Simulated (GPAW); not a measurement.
## CrPdO2: which magnetic order is lowest

Wanted: the moments of CrPdO2 and the energy of each order that was tried.

Method: PBE with U = 3.5 eV on Cr d; plane waves with GPAW's PAW setups, scalar-relativistic, in GPAW 26.7.0.

The experiments to compare with:

For PdCrO2, delafossite (NaCl-flux-grown single crystal, zero field, 2 K), “Magnetic structure of the conductive triangular-lattice antiferromagnet PdCrO2” (2014, arxiv:1403.2804) gives, by single-crystal neutron diffraction, magnetic refinement: moment (ordered moment per Cr, 120-degree structure models (3) and (4)) 2.2 μB [model-dependent refined moment; no uncertainty given; coplanar and non-coplanar models …].

**1. The structure**

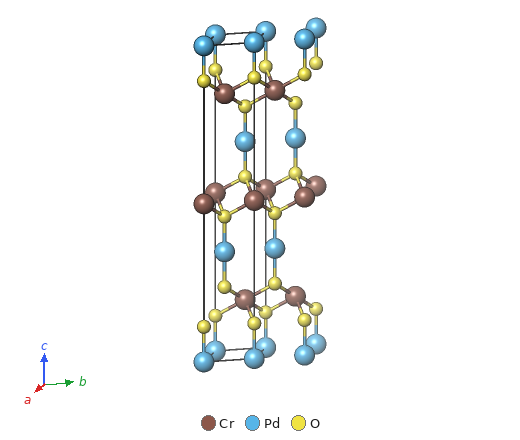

The cell as given, slightly off an axis (chromium brown, palladium blue, oxygen yellow). 1×2×1 cells are drawn. This picture shows the conventional cell, with its axes. Some periodic images of atoms are drawn too.

The cell comes from a database of computed structures and need not be the stable phase.

**2. Order 1, typed as ferro +**

The parallel start comes first: it fits the smallest cell, keeps the most symmetry and shows whether parallel moments form. A Hubbard term is added for the open shell, at a value in common use.

order1.py reads:

```python
import json
import numpy as np
from ase import Atoms
from ase.parallel import paropen, parprint
from gpaw import GPAW

atoms = Atoms(['Cr', 'Pd', 'O', 'O'],
    cell=[[1.47205629, 0.8498921, 6.01939764],
         [-1.47205629, 0.8498921, 6.01939764],
         [0.0, -1.69978419, 6.01939764]],
    scaled_positions=[[0.5, 0.5, 0.5],
         [0.0, 0.0, 0.0],
         [0.88867409, 0.88867409, 0.88867409],
         [0.11132591, 0.11132591, 0.11132591]],
    pbc=True,
    magmoms=[3.0, 0.0, 0.0, 0.0])
atoms.calc = GPAW(mode={'name': 'pw', 'ecut': 700},
    xc='PBE',
    kpts={'size': (10, 10, 10), 'gamma': True},
    occupations={'name': 'fermi-dirac', 'width': 0.02},
    convergence={'density': 1e-05, 'energy': 1e-05},
    maxiter=200,
    setups={'Cr': ':d,3.5'},
    symmetry={'tolerance': 1e-4},
    txt='order1.txt')
e = atoms.get_potential_energy(force_consistent=True)
res = {'free_energy': e, 'energy_sigma0': atoms.get_potential_energy(), 'fermi_energy': atoms.calc.get_fermi_level()}
res['moments'] = atoms.get_magnetic_moments().tolist()
res['total'] = atoms.get_magnetic_moment()
parprint('site moments (muB):', np.round(res['moments'], 3))
parprint(f"total moment: {res['total']:.3f} muB")
parprint(f'free energy: {e:.6f} eV')
atoms.calc.write('order1.gpw')
with paropen('results.json', 'w') as f:
    json.dump(res, f)
```

On the command line:

```sh
$ OMP_NUM_THREADS=1 mpirun -n 4 gpaw python order1.py > order1.log
```

The log of the run:

```text
UserWarning: The angles between your unit-cell vectors are 27.2, 27.2 and 27.2 degrees.  Results may be wrong!  Please Niggli-reduce your unit-cell so that the angles are closer to 90 degrees:

  from ase.build import niggli_reduce
  niggli_reduce(atoms)

UserWarning: The angles between your unit-cell vectors are 27.2, 27.2 and 27.2 degrees.  Results may be wrong!  Please Niggli-reduce your unit-cell so that the angles are closer to 90 degrees:

  from ase.build import niggli_reduce
  niggli_reduce(atoms)

UserWarning: The angles between your unit-cell vectors are 27.2, 27.2 and 27.2 degrees.  Results may be wrong!  Please Niggli-reduce your unit-cell so that the angles are closer to 90 degrees:

  from ase.build import niggli_reduce
  niggli_reduce(atoms)

UserWarning: The angles between your unit-cell vectors are 27.2, 27.2 and 27.2 degrees.  Results may be wrong!  Please Niggli-reduce your unit-cell so that the angles are closer to 90 degrees:

  from ase.build import niggli_reduce
  niggli_reduce(atoms)

site moments (muB): [ 2.861 -0.094 -0.025 -0.025]
total moment: 2.859 muB
free energy: -27.998463 eV

--- order1.txt ---
Input parameters:
  mode=PW(ecut=700),
  convergence={'density': 1e-05, 'energy': 1e-05},
  kpts=MonkhorstPack(size=(10, 10, 10), gamma=True),
  maxiter=200,
  occupations=Occupations(name='fermi-dirac', width=0.02),
  setups={'Cr': ':d,3.5'},
  symmetry=Symmetry(tolerance=0.0001),
  xc=XC(name='PBE')

Diagonalizing LCAO Hamiltonian
Converting LCAO to pw mode

       O

       Cr

       O

       Pd

Atoms  # Å, Bohr magnetons
|   | symbol |         x |        y |         z |    initial magnetic moments |
|---|--------|-----------|----------|-----------|-----------------------------|
| 0 |     Cr |  0.000000 | 0.000000 |  9.029096 | ( 0.0000,  0.0000,  3.0000) |
| 1 |     Pd |  0.000000 | 0.000000 |  0.000000 | ( 0.0000,  0.0000,  0.0000) |
| 2 |      O |  0.000000 | 0.000000 | 16.047848 | ( 0.0000,  0.0000,  0.0000) |
| 3 |      O | -0.000000 | 0.000000 |  2.010345 | ( 0.0000,  0.0000,  0.0000) |

Unit cell  # Å
| periodic |         x |         y |        z |  lengths |    angles |
|----------|-----------|-----------|----------|----------|-----------|
|      yes |  1.472056 |  0.849892 | 6.019398 | 6.254791 | 27.224343 |
|      yes | -1.472056 |  0.849892 | 6.019398 | 6.254791 | 27.224343 |
|      yes |  0.000000 | -1.699784 | 6.019398 | 6.254791 | 27.224343 |

Number of symmetries: 12

BZ-sampling:
  Number of BZ points: 1000
  Number of IBZ points: 116

  Monkhorst-Pack size: [10, 10, 10]
  Monkhorst-Pack shift: [0.05, 0.05, 0.05]

K-points  # in reciprocal-cell coordinates
|     |                                coordinates |     weight |
|-----|--------------------------------------------|------------|
|   0 | (  0.00000000,   0.00000000,   0.00000000) | 0.00100000 |
|   1 | (  0.10000000,   0.00000000,  -0.10000000) | 0.00600000 |
|   2 | (  0.10000000,   0.00000000,   0.00000000) | 0.00600000 |
|   3 | (  0.10000000,   0.10000000,  -0.10000000) | 0.00600000 |
|   4 | (  0.10000000,   0.10000000,   0.00000000) | 0.00600000 |
|   5 | (  0.10000000,   0.10000000,   0.10000000) | 0.00200000 |
|   6 | (  0.20000000,  -0.10000000,  -0.10000000) | 0.00600000 |
|   7 | (  0.20000000,   0.00000000,  -0.20000000) | 0.00600000 |
|   8 | (  0.20000000,   0.00000000,  -0.10000000) | 0.01200000 |
|   9 | (  0.20000000,   0.00000000,   0.00000000) | 0.00600000 |
| ... |                                            |            |
| 115 | (  0.50000000,   0.50000000,   0.50000000) | 0.00100000 |

Plane wave coefficients: 1927
Cutoff: 700.0 eV

Spin-components: 2 (collinear spins)
Bands:           27
Projectors:      22
Spin-degeneracy: 1
Datatype:        complex128

Parallelization:
  kpt:    4
  domain: 1
  band:   1

Density:
  Valence electrons: 34.0
  Components: 2
  Grid points: [40 40 40]
  Charge: 0.0  # |e|

Potential:
  Grid points: [40 40 40]

species:
  Cr:
    name:    Chromium
    Z:       24.0
    valence: 6
    core:    18
    charge:  0.0  # [|e|]
    Hubbard: {U: 3.5,  # eV
              l: 2,
              scale: True}
    compensation charges:
      type: gauss
      rc: 0.35  # [Å]
      lmax: 2
    cutoffs:
      filter: 2.14  # [Å]
      core: 3.04  # [Å]
    projectors
    | kind |    occ | energy [eV] | rcut [Å] |
    |------|--------|-------------|----------|
    |   4s |  1.000 |      -4.007 |    1.164 |
    |   4p |  0.000 |      -0.989 |    1.217 |
    |   3d |  5.000 |      -2.913 |    1.111 |
    |    s |        |      23.205 |    1.164 |
    |    p |        |      26.223 |    1.217 |
    |    d |        |      24.299 |    1.111 |

    Using partial waves for Cr as LCAO basis

  Pd:
    name:    Palladium
    Z:       46.0
    valence: 16
    core:    30
    charge:  0.0  # [|e|]
    compensation charges:
      type: gauss
      rc: 0.38  # [Å]
      lmax: 2
    cutoffs:
      filter: 2.38  # [Å]
      core: 2.28  # [Å]
    projectors
    | kind |    occ | energy [eV] | rcut [Å] |
    |------|--------|-------------|----------|
    |   5s |  0.000 |      -3.315 |    1.228 |
    |   4p |  6.000 |     -51.209 |    1.360 |
    |   5p |  0.000 |      -0.314 |    1.360 |
    |   4d | 10.000 |      -4.047 |    1.228 |
    |    s |        |      23.896 |    1.228 |
    |    d |        |      23.165 |    1.228 |

    Using partial waves for Pd as LCAO basis

  O:
    name:    Oxygen
    Z:       8.0
    valence: 6
    core:    2
    charge:  0.0  # [|e|]
    compensation charges:
      type: gauss
      rc: 0.21  # [Å]
      lmax: 2
    cutoffs:
      filter: 1.17  # [Å]
      core: 0.83  # [Å]
    projectors
    | kind |    occ | energy [eV] | rcut [Å] |
    |------|--------|-------------|----------|
    |   2s |  2.000 |     -23.961 |    0.688 |
    |   2p |  4.000 |      -9.029 |    0.598 |
    |    s |        |       3.251 |    0.688 |
    |    p |        |      18.182 |    0.598 |
    |    d |        |       0.000 |    0.619 |

    Using partial waves for O as LCAO basis

Reference energy: -169891.572770  # eV

eigensolver:
  PPCG
  Converge bands: occupied
  niter=2

density mixing:
  MSR1-Mixer
  Pratt-step length: 0.05
  Maximum mixing coefficient: 0.75
  Old densities: 10
  SVD Regularization: 0.005
  Good broyden scale: 1.0
  Trust region scale: 1.0
  Backstep threshold: 4.0
  History deletion threshold: 6.0
  Fourier metric: weight=20.0, sigma=0.015

occupation numbers:
  Fermi-Dirac:
    width: 0.0200  # eV

poisson solver:
  ecut: 5600.0  # eV

xc functional:
  name: PBE with 2 nearest neighbor stencil

convergence criteria:
- Maximum integral of absolute [dens]ity change: 1e-05 electrons / valence electron
- Maximum [total energy] change in last 3 cyles: 1e-05 eV / valence electron
- Maximum integral of absolute [eigenst]ate change: 4e-08 eV^2 / valence electron
maximum number of iterations: 200

SCF iterations
|iter     |      energy | eigst |  dens |  magmom |
|---------|-------------|-------|-------|---------|
|iter:   1|       0s |  -42.407255 | +0.42 |       |  +2.9821|
|iter:   2|      24s |  -29.003492 | -0.46 | -0.42 |  +2.9311|
|iter:   3|      48s |  -27.582864 | -1.90 | -0.81 |  +2.8977|
|iter:   4|      71s |  -26.798559 | -1.37 | -0.89 |  +2.8994|
|iter:   5|      91s |  -27.115277 | -1.57 | -1.05 |  +2.8870|
|iter:   6|     111s |  -27.264334 | -2.54 | -1.15 |  +2.8237|
|iter:   7|     130s |  -27.664167 | -2.37 | -1.29 |  +2.7568|
|iter:   8|     151s |  -27.961461 | -2.65 | -1.53 |  +2.7172|
|iter:   9|     171s |  -28.013149 | -2.73 | -1.80 |  +2.7761|
|iter:  10|     191s |  -28.005044 | -3.14 | -2.05 |  +2.8252|
|iter:  11|     210s |  -28.001279 | -3.74 | -2.27 |  +2.8467|
|iter:  12|     231s |  -27.997008 | -3.14 | -2.46 |  +2.8806|
|iter:  13|     252s |  -27.997485 | -4.92 | -2.88 |  +2.8672|
|iter:  14|     279s |  -27.997543 | -5.61 | -3.31 |  +2.8616|
|iter:  15|     298s |  -27.997560c| -6.37 | -3.69 |  +2.8597|
|iter:  16|     313s |  -27.997564c| -7.32 | -4.14 |  +2.8591|
|iter:  17|     326s |  -27.997565c| -7.69c| -4.56 |  +2.8588|
|iter:  18|     334s |  -27.997566c| -7.97c| -4.97 |  +2.8587|
|iter:  19|     342s |  -27.997566c| -8.55c| -5.48c|  +2.8586|

Converged in 19 steps
Energy contributions relative to reference atoms: (reference = -169891.572770)

Energy contributions:
  Kinetic:          14.203333
  Coulomb:         -23.079344
  Zero:              0.445722
  External:          0.000000
  Xc:              -19.566379
  Entropy:          -0.001795
  Spinorbit:         0.000000
  ----------------------------
  Free energy:     -27.998463
  Extrapolated:    -27.997566

dipole moment: (0.000000, -0.000000, -53.452427)  # |e|*Ang

Total magnetic moment: (0.000000, 0.000000, 2.858618)

Local magnetic moments
|        x |        y |         z |
|----------|----------|-----------|
| 0.000000 | 0.000000 |  2.861248 |  # Cr   0
| 0.000000 | 0.000000 | -0.093683 |  # Pd   1
| 0.000000 | 0.000000 | -0.024546 |  # O    2
| 0.000000 | 0.000000 | -0.024546 |  # O    3

Fermi level: 7.571
Eigenvalues  # (at kpt = [0.000, 0.000, 0.000])
| band index |      eig [eV] | occ [0-1] |      eig [eV] | occ [0-1] |
|------------|---------------|-----------|---------------|-----------|
|          0 |       -42.734 |     1.000 |       -42.822 |     1.000 |
|        ... |               |           |               |           |
|         10 |         4.137 |     1.000 |         5.101 |     1.000 |
|         11 |         4.143 |     1.000 |         5.101 |     1.000 |
|         12 |         4.872 |     1.000 |         5.322 |     1.000 |
|         13 |         5.166 |     1.000 |         5.322 |     1.000 |
|         14 |         5.166 |     1.000 |         6.349 |     1.000 |
|         15 |         5.413 |     1.000 |         6.349 |     1.000 |
|         16 |         5.413 |     1.000 |        10.072 |     0.000 |
|         17 |         6.335 |     1.000 |        11.168 |     0.000 |
|         18 |         6.335 |     1.000 |        11.174 |     0.000 |
|         19 |        10.539 |     0.000 |        12.256 |     0.000 |
|         20 |        11.169 |     0.000 |        13.019 |     0.000 |
|         21 |        11.170 |     0.000 |        13.019 |     0.000 |
|         22 |        13.806 |     0.000 |        14.048 |     0.000 |
|         23 |        16.446 |     0.000 |        17.225 |     0.000 |
|         24 |        16.451 |     0.000 |        18.412 |     0.000 |
|        ... |               |           |               |           |
|         26 |        16.550 |     0.000 |        18.473 |     0.000 |

No gap
No difference between direct/indirect transitions
```

Wall time 6.5 min (4 MPI ranks of Intel Xeon at 2.70GHz, shared host); peak memory 1.6 GiB.

The program warns that the cell vectors are strongly skewed. A reduced cell would be the safer input.

Spin moment in the augmentation sphere by atom:

```
atom  spin moment in the augmentation sphere (μB)
 Cr1                                         2.86
 Pd2                                        -0.09
  O3                                        -0.02
  O4                                        -0.02
```

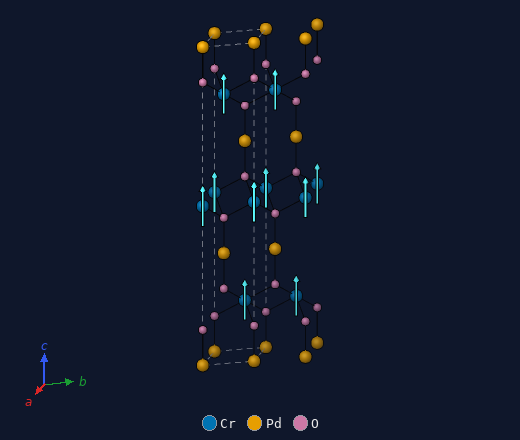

Spin moment in the augmentation sphere as arrows, the longest 2.86 μB. Up and down stand for the sign. Arrows give size and sign along the axis of quantisation, drawn up and down the page. 1×2×1 conventional cells are drawn. Some periodic images of atoms are drawn too.

Numbers from this step:

```
magnetization : 2.859 μB
final state   : ferromagnetic
```

After 19 cycles the largest moment stands at 2.86 μB.

(Continued in part 2 of 2.)

[Logs and program files are shortened in this print: banners, set-up blocks, solver, clock and traceback lines can be left out without a mark of their own.]

[Logs are printed without paths, hosts, clocks, repeated set-up lines and the standing remarks that a program may print on its own settings, such as how far it seeks lower states.]

[Hosts, paths, dates, database ids (printed as entryN), source tags and the programs' standing remarks are cut or masked in the printed files.]

[Where a cell is said to come from a database of computed structures, the database is the Materials Project.]
